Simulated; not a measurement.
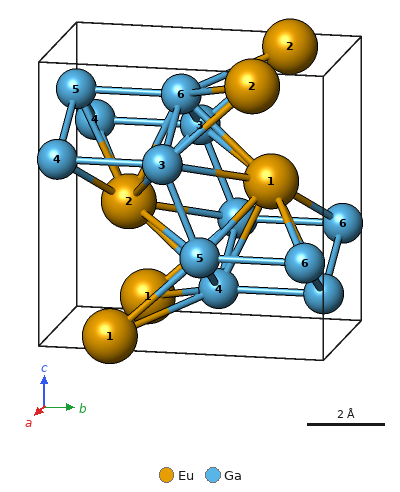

*The starting structure (ball-and-stick view of the cell 2 times as large as that of the calculation, set on its symmetry axes, seen slightly off an axis; atoms are numbered from 1 in the order of the input). An atom can appear more than once, as a periodic image.*

# Geometry relaxation of EuGa₂ (part 1 of 3)

The run: geometry relaxation of EuGa₂ (Imma, 6 atoms in the cell). Method and program: DFT PBE, scalar-relativistic, plane waves, PAW, spin-polarised.

The structure derives from an entry of the Crystallography Open Database. Figures and captions count atoms from 1; the log counts them from 0 in places.

**Log**
```
Eu: projections on atomic orbitals take those of the free atom [Kr 4d10] 4f7 5s2 5p6 5d0 6s2, of charge +0.00 (hamiltonian.pseudopotentials.projection_atoms); the dataset's partial waves leave at most 1.0e-3 of an orbital's norm unspanned inside its sphere
Engine: dft, aarch64-unknown-linux-gnu
Pseudopotentials: kind: paw
Pseudopotential: Eu, paw, valence charge 17, recommended cutoff 420 eV (normal), Eu.paw
Pseudopotential: Ga, paw, valence charge 13, recommended cutoff 420 eV (normal), Ga.paw
Functional definition: PBE
  parameter kappa = 0.804
  parameter beta = 0.06672455060314922
  exchange = pbe_x(kappa = kappa, mu = beta*pi^2/3)
  correlation = pbe_c(beta = beta)
Crystal: 6 atoms, lattice volume = 136.648 Å³
Basis set: ecut = 420 eV, 2651 PW (Γ), exchange–correlation on 80×80×80 points (8 copies of the dense FFT grid, shifted against one another)
Bands: 61, of which v1, the nominal top of the filled ones, is band 43 counted from 1 (42 counted from 0)
Symmetry: 8 space group operations
Space group: Imma (ITA 74), of the structure as read, at distance tolerance 5.2e-5 Å
Magnetic group: BNS 74.554 (UNI 652), of the structure as read, at distance tolerance 5.2e-5 Å
k-points: 95 of 512
Non-local potential: Eu, projectors of the file, l = 0: 3, l = 1: 2, l = 2: 2, l = 3: 3
Non-local potential: Ga, projectors of the file, l = 0: 2, l = 1: 2, l = 2: 3, l = 3: 1
PAW form: soft (Blöchl's): semilocal exchange-correlation on the pseudo side does not see the compensation charge
PAW one-centre angular grid: Eu, 590 points (default); XC on 64 Gauss nodes
PAW one-centre angular grid: Ga, 590 points (default); XC on 64 Gauss nodes
Initial density: superposition of atomic densities (chi_scale 0.1, normalization cell)
Starting moments: Σ|m| = 14.92 μB on 2 of 6 sites
Initial wavefunctions: pseudopotential atomic-orbital guess
Functional: x = pbe(κ = 0.804, μ = 0.2195149727645171), c = pbe(β = 0.06672455060314922)
SCF iter   1: F=—  HF=-32664.399439 eV  |F-HF|=—  |Δ(HF+E_count)|=         —  Δρ=2.33e-1 (↑2.33e-1 ↓1.76e-1)  dr2=5.28e0  dr2_m=5.21e1  M=14.720 μB ∫|m|=15.043 μB  β_m=1.00  ethr=3.10e-3  ⟨swp⟩=6.0  Hψ=41837  notcnv=0  defer=10
preconditioner: auto → Kerker (q_TF=auto, 2.526 Å⁻¹)  [metal: Δε(μ)=0.006 eV  Ē_g=12.978 eV  σ=0.050 eV  W_gap=0.07  n_scr=36 (ndim 8)  ℏωp=28.8 eV  f_vac=0.000  D(μ)=3.24/eV (n_scr^D=16)]
spin=Collinear: Kerker preconditioning applied to the charge; magnetization (m = ρ↑ − ρ↓) channel mixes plain (no charge-response kernel on spin).
SCF iter   2: F=—  HF=-32652.815324 eV  |F-HF|=—  |Δ(HF+E_count)|=    1.16e1  Δρ=3.06e-2 (↑3.06e-2 ↓2.01e-2)  dr2=7.19e-1  dr2_m=6.60e-1  M=14.161 μB ∫|m|=14.526 μB  β_m=1.00  ethr=3.10e-3  ⟨swp⟩=3.4  Hψ=30311  notcnv=0  defer=965
SCF iter   3: F=—  HF=-32658.798205 eV  |F-HF|=—  |Δ(HF+E_count)|=    5.98e0  Δρ=1.00e-2 (↑1.00e-2 ↓7.49e-3)  dr2=3.62e-1  dr2_m=1.46e-2  M=14.063 μB ∫|m|=14.387 μB  β_m=1.00  ethr=8.36e-4  ⟨swp⟩=3.3  Hψ=19991  notcnv=0  defer=982
SCF iter   4: F=—  HF=-32663.243861 eV  |F-HF|=—  |Δ(HF+E_count)|=    4.45e0  Δρ=3.53e-2 (↑3.53e-2 ↓2.91e-3)  dr2=1.42e0  dr2_m=4.32e-1  M=13.847 μB ∫|m|=14.061 μB  β_m=0.30  ethr=4.21e-4  ⟨swp⟩=3.9  Hψ=25631  notcnv=0  defer=970
SCF iter   5: F=—  HF=-32666.131268 eV  |F-HF|=—  |Δ(HF+E_count)|=    2.89e0  Δρ=1.99e-2 (↑1.99e-2 ↓4.54e-3)  dr2=6.58e-1  dr2_m=8.77e-2  M=14.158 μB ∫|m|=14.456 μB  β_m=1.00  ethr=4.21e-4  ⟨swp⟩=3.6  Hψ=24261  notcnv=0  defer=961
SCF iter   6: F=—  HF=-32667.486004 eV  |F-HF|=—  |Δ(HF+E_count)|=    1.35e0  Δρ=1.42e-2 (↑1.42e-2 ↓4.00e-3)  dr2=3.49e-1  dr2_m=4.25e-2  M=14.105 μB ∫|m|=14.384 μB  β_m=1.00  ethr=4.21e-4  ⟨swp⟩=3.2  Hψ=25108  notcnv=0  defer=971
SCF iter   7: F=—  HF=-32668.081974 eV  |F-HF|=—  |Δ(HF+E_count)|=   5.96e-1  Δρ=2.39e-3 (↑2.39e-3 ↓2.27e-3)  dr2=1.15e-2  dr2_m=3.23e-3  M=14.039 μB ∫|m|=14.291 μB  β_m=1.00  ethr=4.06e-4  ⟨swp⟩=3.5  Hψ=24659  notcnv=0  defer=967
SCF iter   8: F=—  HF=-32668.301828 eV  |F-HF|=—  |Δ(HF+E_count)|=   2.20e-1  Δρ=3.26e-3 (↑3.26e-3 ↓9.64e-4)  dr2=1.73e-2  dr2_m=2.37e-3  M=14.072 μB ∫|m|=14.330 μB  β_m=1.00  ethr=1.34e-5  ⟨swp⟩=2.2  Hψ=22476  notcnv=0  defer=945
SCF iter   9: F=—  HF=-32668.389754 eV  |F-HF|=—  |Δ(HF+E_count)|=   8.79e-2  Δρ=3.13e-3 (↑3.13e-3 ↓6.58e-4)  dr2=1.63e-2  dr2_m=2.28e-3  M=14.081 μB ∫|m|=14.343 μB  β_m=1.00  ethr=1.34e-5  ⟨swp⟩=2.0  Hψ=16741  notcnv=0  defer=945
SCF iter  10: F=—  HF=-32668.428802 eV  |F-HF|=—  |Δ(HF+E_count)|=   3.90e-2  Δρ=4.36e-4 (↑3.22e-4 ↓4.36e-4)  dr2=3.83e-4  dr2_m=1.09e-4  M=14.067 μB ∫|m|=14.326 μB  β_m=0.30  ethr=1.34e-5  ⟨swp⟩=2.6  Hψ=21695  notcnv=0  defer=945
Mixer restart at iter 10: flushing history
spin-set hold released at iteration 10 (site moments contracting): the magnetisation degrees of freedom join the quasi-Newton model from the next iteration; the mixer history was flushed
SCF iter  11: F=—  HF=-32668.445374 eV  |F-HF|=—  |Δ(HF+E_count)|=   1.66e-2  Δρ=4.93e-4 (↑4.93e-4 ↓4.16e-4)  dr2=2.82e-5  dr2_m=2.52e-4  M=14.066 μB ∫|m|=14.324 μB  β_m=0.58  ethr=4.45e-7  ⟨swp⟩=2.0  Hψ=20609  notcnv=0  defer=948
SCF iter  12: F=—  HF=-32668.462721 eV  |F-HF|=—  |Δ(HF+E_count)|=   1.73e-2  Δρ=1.63e-3 (↑1.63e-3 ↓2.35e-4)  dr2=4.18e-3  dr2_m=6.72e-4  M=14.082 μB ∫|m|=14.343 μB  β_m=0.44  ethr=3.27e-8  ⟨swp⟩=3.2  Hψ=28405  notcnv=0  defer=946
SCF iter  13: F=—  HF=-32668.462461 eV  |F-HF|=—  |Δ(HF+E_count)|=   2.59e-4  Δρ=8.99e-4 (↑8.99e-4 ↓1.79e-4)  dr2=6.30e-4  dr2_m=3.57e-4  M=14.067 μB ∫|m|=14.325 μB  β_m=0.64  ethr=3.27e-8  ⟨swp⟩=3.0  Hψ=23291  notcnv=0  defer=948
SCF iter  14: F=—  HF=-32668.462475 eV  |F-HF|=—  |Δ(HF+E_count)|=   1.36e-5  Δρ=5.24e-4 (↑5.24e-4 ↓5.22e-5)  dr2=2.83e-4  dr2_m=1.01e-4  M=14.070 μB ∫|m|=14.329 μB  β_m=0.82  ethr=3.27e-8  ⟨swp⟩=2.0  Hψ=19075  notcnv=0  defer=948
SCF iter  15: F=—  HF=-32668.462454 eV  |F-HF|=—  |Δ(HF+E_count)|=   2.12e-5  Δρ=2.15e-5 (↑2.15e-5 ↓1.51e-5)  dr2=8.52e-7  dr2_m=1.77e-7  M=14.074 μB ∫|m|=14.334 μB  β_m=0.68  ethr=3.27e-8  ⟨swp⟩=2.0  Hψ=18670  notcnv=0  defer=948
SCF iter  16: F=—  HF=-32668.462460 eV  |F-HF|=—  |Δ(HF+E_count)|=   6.14e-6  Δρ=2.07e-5 (↑2.07e-5 ↓7.16e-6)  dr2=8.19e-7  dr2_m=1.45e-7  M=14.074 μB ∫|m|=14.334 μB  β_m=0.84  ethr=9.91e-10  ⟨swp⟩=2.0  Hψ=18029  notcnv=0  defer=948
SCF iter  17: F=—  HF=-32668.462460 eV  |F-HF|=—  |Δ(HF+E_count)|=   2.51e-7  Δρ=7.22e-6 (↑7.22e-6 ↓2.88e-6)  dr2=1.52e-7  dr2_m=1.82e-8  M=14.074 μB ∫|m|=14.334 μB  β_m=0.90  ethr=9.52e-10  ⟨swp⟩=2.3  Hψ=15177  notcnv=0  defer=948
iter 18 did not close the SCF: its close was put off until two iterations running show no level that it waits for move by more than its bar (scf_convergence_deferred on its scf_iter line)
SCF iter  18: F=-32668.462460 eV  HF=-32668.462460 eV  |F-HF|=5.24e-9  |Δ(HF+E_count)|=   5.00e-8  Δρ=2.38e-6 (↑2.38e-6 ↓1.03e-6)  dr2=1.98e-8  dr2_m=1.31e-9  M=14.074 μB ∫|m|=14.335 μB  β_m=0.95  ethr=1.16e-10  ⟨swp⟩=17.4  Hψ=89690  notcnv=0
iter 19 did not close the SCF: its close was put off until two iterations running show no level that it waits for move by more than its bar (scf_convergence_deferred on its scf_iter line)
SCF iter  19: F=-32668.462460 eV  HF=-32668.462460 eV  |F-HF|=9.93e-10  |Δ(HF+E_count)|=   1.48e-9  Δρ=8.34e-7 (↑8.34e-7 ↓3.18e-7)  dr2=1.75e-9  dr2_m=2.25e-10  M=14.075 μB ∫|m|=14.335 μB  β_m=0.98  ethr=2.30e-11  ⟨swp⟩=6.5  Hψ=71880  notcnv=0
SCF iter  20: F=-32668.462460 eV  HF=-32668.462460 eV  |F-HF|=3.64e-11  |Δ(HF+E_count)|=  7.28e-11  Δρ=2.07e-7 (↑2.07e-7 ↓9.35e-8)  dr2=9.01e-11  dr2_m=1.58e-11  M=14.075 μB ∫|m|=14.335 μB  ethr=2.03e-12  ⟨swp⟩=6.2  Hψ=61857  notcnv=0
SCF 1 converged in 20 iterations: F = -32668.462460 eV  dr2 = 9.01e-11
  greatest PAW one-centre occupation: 1.000 electrons in one spin orbital (limit 2), on the Eu atom at site 1 (counted from 0), in its partial waves of l = 0
relax step   1: F+E_penalty+E_count = -32668.46246026 eV  Δ(F+E_penalty+E_count) = +0.000e0 eV  max|allowed force component| = 1.073e-1 eV/Å  Δτ_max = 0.0000 Å  P = -0.920 GPa  Ω = 136.648 Å³  (20 SCF iters, dr2 threshold 1.00e-7 eV, accepted)
Crystal: 6 atoms, lattice volume = 133.888 Å³
Basis set: ecut = 420 eV, 2615 PW (Γ), exchange–correlation on 80×80×80 points (8 copies of the dense FFT grid, shifted against one another)
Initial density: handed on by an earlier stage of this run
Starting moments: Σ|m| = 14.92 μB on 2 of 6 sites; this step starts from the density that it was given
Initial wavefunctions: those handed on with the density
iter 1 solved again at ethr=2.16e-5 eV; its pass at ethr=3.10e-3 eV (dr2=1.86e-2 eV) is discarded
SCF iter   1: F=—  HF=-32668.253970 eV  |F-HF|=—  |Δ(HF+E_count)|=         —  Δρ=1.98e-2 (↑1.98e-2 ↓1.67e-2)  dr2=1.86e-2  dr2_m=4.05e-1  M=14.126 μB ∫|m|=14.351 μB  β_m=0.30  ethr=2.16e-5  ⟨swp⟩=2.2  Hψ=66681  notcnv=0
preconditioner: auto → Kerker (q_TF=auto, 2.534 Å⁻¹)  [metal: Δε(μ)=0.008 eV  Ē_g=14.283 eV  σ=0.050 eV  W_gap=0.08  n_scr=36 (ndim 8)  ℏωp=29.1 eV  f_vac=0.000  D(μ)=4.03/eV (n_scr^D=32)]
spin=Collinear: Kerker preconditioning applied to the charge; magnetization (m = ρ↑ − ρ↓) channel mixes plain (no charge-response kernel on spin).
SCF iter   2: F=—  HF=-32668.364309 eV  |F-HF|=—  |Δ(HF+E_count)|=   1.10e-1  Δρ=1.45e-2 (↑1.45e-2 ↓1.22e-2)  dr2=1.00e-2  dr2_m=2.16e-1  M=14.146 μB ∫|m|=14.375 μB  β_m=0.65  ethr=2.16e-5  ⟨swp⟩=2.0  Hψ=23176  notcnv=0
SCF iter   3: F=—  HF=-32668.564392 eV  |F-HF|=—  |Δ(HF+E_count)|=   2.00e-1  Δρ=2.97e-2 (↑2.97e-2 ↓2.01e-3)  dr2=1.08e0  dr2_m=2.70e-1  M=13.934 μB ∫|m|=14.129 μB  β_m=0.40  ethr=1.17e-5  ⟨swp⟩=3.4  Hψ=31537  notcnv=0  recentre
SCF iter   4: F=—  HF=-32668.486637 eV  |F-HF|=—  |Δ(HF+E_count)|=   7.78e-2  Δρ=1.57e-3 (↑1.57e-3 ↓5.61e-4)  dr2=3.79e-3  dr2_m=9.28e-4  M=14.145 μB ∫|m|=14.375 μB  β_m=0.57  ethr=1.17e-5  ⟨swp⟩=3.4  Hψ=27719  notcnv=0  defer=423
SCF iter   5: F=—  HF=-32668.486306 eV  |F-HF|=—  |Δ(HF+E_count)|=   3.31e-4  Δρ=3.53e-4 (↑3.53e-4 ↓2.11e-4)  dr2=4.12e-4  dr2_m=4.99e-5  M=14.136 μB ∫|m|=14.366 μB  β_m=0.75  ethr=4.41e-6  ⟨swp⟩=2.1  Hψ=15581  notcnv=0  defer=423
SCF iter   6: F=—  HF=-32668.486286 eV  |F-HF|=—  |Δ(HF+E_count)|=   2.01e-5  Δρ=9.71e-5 (↑9.71e-5 ↓5.82e-5)  dr2=4.65e-5  dr2_m=1.56e-6  M=14.133 μB ∫|m|=14.363 μB  β_m=0.80  ethr=4.79e-7  ⟨swp⟩=2.2  Hψ=18310  notcnv=0  defer=423
SCF iter   7: F=—  HF=-32668.486285 eV  |F-HF|=—  |Δ(HF+E_count)|=   8.19e-7  Δρ=4.28e-5 (↑4.09e-5 ↓4.28e-5)  dr2=1.05e-5  dr2_m=1.97e-7  M=14.131 μB ∫|m|=14.361 μB  β_m=0.71  ethr=5.40e-8  ⟨swp⟩=2.0  Hψ=16779  notcnv=0  defer=423
SCF iter   8: F=—  HF=-32668.486281 eV  |F-HF|=—  |Δ(HF+E_count)|=   4.06e-6  Δρ=2.70e-5 (↑2.70e-5 ↓1.32e-5)  dr2=2.64e-6  dr2_m=1.90e-7  M=14.130 μB ∫|m|=14.360 μB  β_m=0.72  ethr=1.22e-8  ⟨swp⟩=2.0  Hψ=16964  notcnv=0  defer=423
SCF iter   9: F=-32668.486281 eV  HF=-32668.486281 eV  |F-HF|=1.38e-7  |Δ(HF+E_count)|=   3.36e-8  Δρ=1.03e-5 (↑1.03e-5 ↓5.26e-6)  dr2=2.68e-7  dr2_m=3.82e-8  M=14.130 μB ∫|m|=14.360 μB  ethr=6.98e-10  ⟨swp⟩=11.8  Hψ=93718  notcnv=0
SCF 2 converged in 9 iterations: F = -32668.486281 eV  dr2 = 2.68e-7
relax step   2: F+E_penalty+E_count = -32668.48628061 eV  Δ(F+E_penalty+E_count) = -2.382e-2 eV  max|allowed force component| = 3.986e-2 eV/Å  Δτ_max = 0.0357 Å  P = +0.044 GPa  Ω = 133.888 Å³  energy of the carried Pulay correction = +1.100e-3 eV  (9 SCF iters, dr2 threshold 6.00e-7 eV, accepted)
Crystal: 6 atoms, lattice volume = 133.915 Å³
Basis set: ecut = 420 eV, 2611 PW (Γ), exchange–correlation on 80×80×80 points (8 copies of the dense FFT grid, shifted against one another)
iter 1 solved again at ethr=2.23e-6 eV; its pass at ethr=3.10e-3 eV (dr2=1.92e-3 eV) is discarded
SCF iter   1: F=—  HF=-32668.475237 eV  |F-HF|=—  |Δ(HF+E_count)|=         —  Δρ=4.96e-3 (↑4.96e-3 ↓4.18e-3)  dr2=1.92e-3  dr2_m=2.51e-2  M=14.167 μB ∫|m|=14.376 μB  β_m=0.30  ethr=2.23e-6  ⟨swp⟩=2.3  Hψ=54687  notcnv=0
preconditioner: auto → Kerker (q_TF=auto, 2.534 Å⁻¹)  [metal: Δε(μ)=0.003 eV  Ē_g=14.305 eV  σ=0.050 eV  W_gap=0.04  n_scr=36 (ndim 8)  ℏωp=29.1 eV  f_vac=0.000  D(μ)=3.92/eV (n_scr^D=24)]
spin=Collinear: Kerker preconditioning applied to the charge; magnetization (m = ρ↑ − ρ↓) channel mixes plain (no charge-response kernel on spin).
SCF iter   2: F=—  HF=-32668.482009 eV  |F-HF|=—  |Δ(HF+E_count)|=   6.77e-3  Δρ=3.55e-3 (↑3.55e-3 ↓3.05e-3)  dr2=1.26e-3  dr2_m=1.31e-2  M=14.172 μB ∫|m|=14.382 μB  β_m=0.65  ethr=2.23e-6  ⟨swp⟩=2.0  Hψ=16982  notcnv=0
SCF iter   3: F=—  HF=-32668.493390 eV  |F-HF|=—  |Δ(HF+E_count)|=   1.14e-2  Δρ=5.78e-3 (↑5.78e-3 ↓4.50e-4)  dr2=3.99e-2  dr2_m=1.04e-2  M=14.145 μB ∫|m|=14.344 μB  β_m=0.41  ethr=1.46e-6  ⟨swp⟩=2.1  Hψ=23146  notcnv=0  recentre
SCF iter   4: F=—  HF=-32668.489531 eV  |F-HF|=—  |Δ(HF+E_count)|=   3.86e-3  Δρ=1.63e-4 (↑1.63e-4 ↓1.33e-4)  dr2=2.59e-4  dr2_m=8.92e-6  M=14.175 μB ∫|m|=14.385 μB  β_m=0.69  ethr=1.46e-6  ⟨swp⟩=2.1  Hψ=22818  notcnv=0
SCF iter   5: F=—  HF=-32668.489500 eV  |F-HF|=—  |Δ(HF+E_count)|=   3.07e-5  Δρ=8.55e-5 (↑8.55e-5 ↓5.89e-5)  dr2=7.91e-5  dr2_m=1.31e-6  M=14.175 μB ∫|m|=14.385 μB  β_m=0.85  ethr=3.01e-7  ⟨swp⟩=1.3  Hψ=11996  notcnv=0
SCF iter   6: F=—  HF=-32668.489491 eV  |F-HF|=—  |Δ(HF+E_count)|=   9.30e-6  Δρ=2.51e-5 (↑2.05e-5 ↓2.51e-5)  dr2=4.99e-6  dr2_m=1.33e-7  M=14.174 μB ∫|m|=14.384 μB  β_m=0.92  ethr=9.20e-8  ⟨swp⟩=2.0  Hψ=15458  notcnv=0
SCF iter   7: F=—  HF=-32668.489492 eV  |F-HF|=—  |Δ(HF+E_count)|=   1.03e-6  Δρ=1.29e-5 (↑1.29e-5 ↓1.19e-5)  dr2=5.52e-7  dr2_m=2.11e-8  M=14.174 μB ∫|m|=14.384 μB  β_m=0.73  ethr=5.80e-9  ⟨swp⟩=2.0  Hψ=18935  notcnv=0
SCF iter   8: F=-32668.489491 eV  HF=-32668.489491 eV  |F-HF|=3.85e-8  |Δ(HF+E_count)|=   5.32e-7  Δρ=4.10e-6 (↑3.16e-6 ↓4.10e-6)  dr2=4.70e-8  dr2_m=7.70e-9  M=14.174 μB ∫|m|=14.384 μB  ethr=2.84e-10  ⟨swp⟩=12.2  Hψ=92392  notcnv=0
SCF 3 converged in 8 iterations: F = -32668.489491 eV  dr2 = 4.70e-8
  Residual-converged pass: ⟨swp⟩=1.0  Hψ=12354  notcnv=0  max |occ|·‖R‖ = 7.1e-9 eV (tolerance 1.0e-8 eV)  dr2=4.70e-8  dr2_m=7.70e-9  dr2_onsite=4.28e-8  max |Δocc| = 2.4e-10
relax step   3: F+E_penalty+E_count = -32668.48949112 eV  Δ(F+E_penalty+E_count) = -3.211e-3 eV  max|allowed force component| = 1.858e-2 eV/Å  Δτ_max = 0.0174 Å  P = +0.030 GPa  Ω = 133.915 Å³  energy of the carried Pulay correction = +1.089e-3 eV  (8 SCF iters, dr2 threshold 2.44e-7 eV, accepted)
```

Time and hardware: the PBE cell relaxation behind this (6 atoms in its input) needed 2 min of wall time on 8 threads of Arm Neoverse V2, with a peak memory of 1.5 GiB. Command: `dft run input.yaml --threads 8 --pin off --max-ram 14336MiB --backend cpu --events-out ev --progress --plain --runs-dir out`. The host was shared, so the time is rough. The program was a development build.
